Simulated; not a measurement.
# Phonons of Ca with LDA and PBEsol

Calcium (Ca), cubic, space group Fm3̄m (No. 225). Each set was computed at the lattice constants that its functional gives at zero pressure. Both runs share their settings: phonons by linear response on a 4 × 4 × 4 mesh of wavevectors (a plane-wave cutoff of 420 eV and 16 × 16 × 16 k-points).

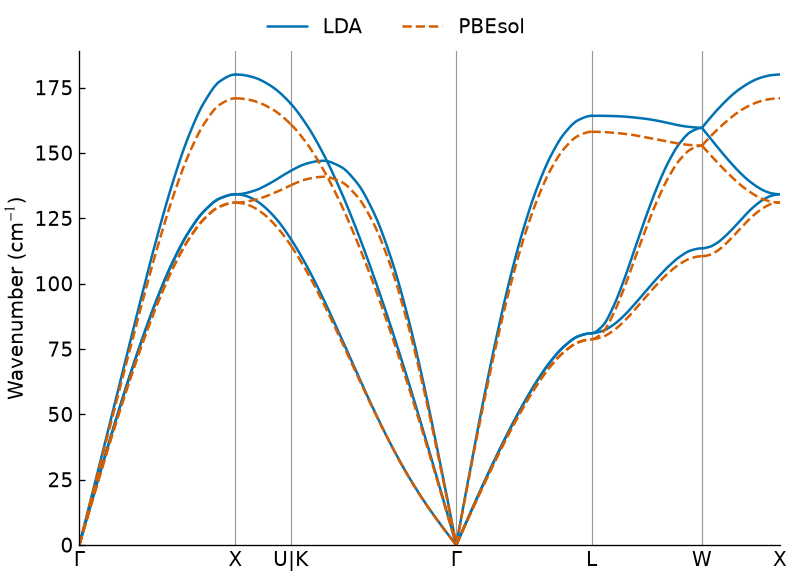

| functional | lattice constants | highest frequency on the path |
| --- | --- | --- |
| LDA | a = 5.336 Å | 180 cm⁻¹ |
| PBEsol | a = 5.454 Å | 171 cm⁻¹ |

The larger the cell, the lower the top of the spectrum: from LDA to PBEsol the volume grows by 6.8 % and the highest frequency falls by 5.1 %. At X the lowest branch lies at 134 cm⁻¹ (LDA) and 131 cm⁻¹ (PBEsol).

Run times and hardware (DFPT phonons, Ca, 1 atom, k-mesh 16×16×16, cutoff 420 eV, q-mesh 4×4×4), all on 4 threads of Arm Neoverse V2, shared host:

| level | wall time |
| --- | --- |
| LDA | 1.8 min |
| PBEsol | 1.8 min |
